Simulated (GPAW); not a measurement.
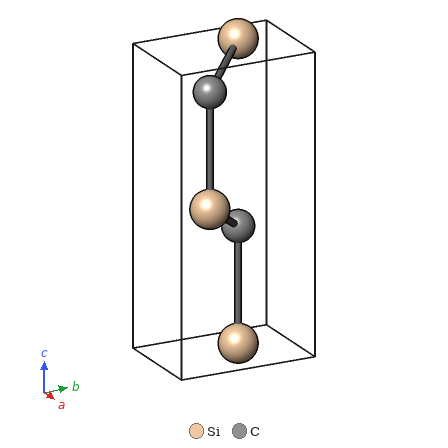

System: SiC, space group P6_3mc (No. 186). The picture shows the conventional cell.

Starting cell:
```
CELL_PARAMETERS angstrom
3.07600 0.00000 0.00000
-1.53800 2.66389 0.00000
0.00000 0.00000 5.04800
ATOMIC_POSITIONS crystal
Si 0.66667 0.33333 0.50000
Si 0.33333 0.66667 0.00000
C 0.66667 0.33333 0.88500
C 0.33333 0.66667 0.38500
```

Computed with GPAW 26.7.0: PAW DFT in plane waves, on a grid or in atomic orbitals, no spin polarisation; energies at scaled volumes of the given cell, shape and fractions fixed, counted from the fit's minimum, third-order Birch-Murnaghan fit. Level: vdW-DF2.

| setting | value |
| --- | --- |
| k mesh | 7×7×4 |
| occupations | Fermi–Dirac |
| smearing width | 0.05 eV |
| potentials | GPAW PAW data sets (gpaw data 1.2.1) |
| wave cutoff | 800 eV |
| program settings | basis pw |

Predict the energy against volume. The volume takes the values 9.72, 9.93, 10.13, 10.34, 10.55, 10.75, 10.96 Å³/atom.

A third-order Birch–Murnaghan fit gives V0 = 10.93 Å³/atom, B0 = 193 GPa and B′ = 3.8. The energy falls from 96.94 meV/atom at volume 9.72 Å³/atom to 0.06 meV/atom at 10.96 Å³/atom.

| volume (Å³/atom) | energy (meV/atom) |
| --- | --- |
| 9.72 | 96.94 |
| 9.93 | 64.40 |
| 10.13 | 39.27 |
| 10.34 | 20.76 |
| 10.55 | 8.46 |
| 10.75 | 1.72 |
| 10.96 | 0.06 |

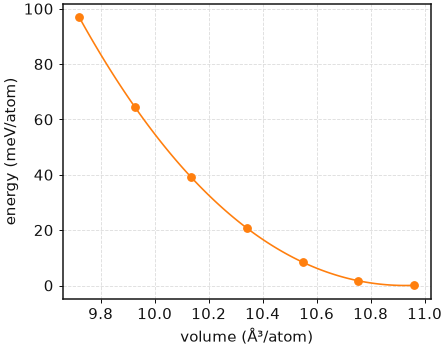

Keep in mind: the fit and the printed pressures don't fully agree, or the minimum lies near the end of the range; shape and atomic fractions are frozen while scaling, which makes layered, chain and framework solids too stiff.

Cost: the vdW-DF2 equation of state behind this (4 atoms in its input) needed 2 min of wall time on one thread of Arm Neoverse V2. The host was shared with other jobs, which can slow a run.
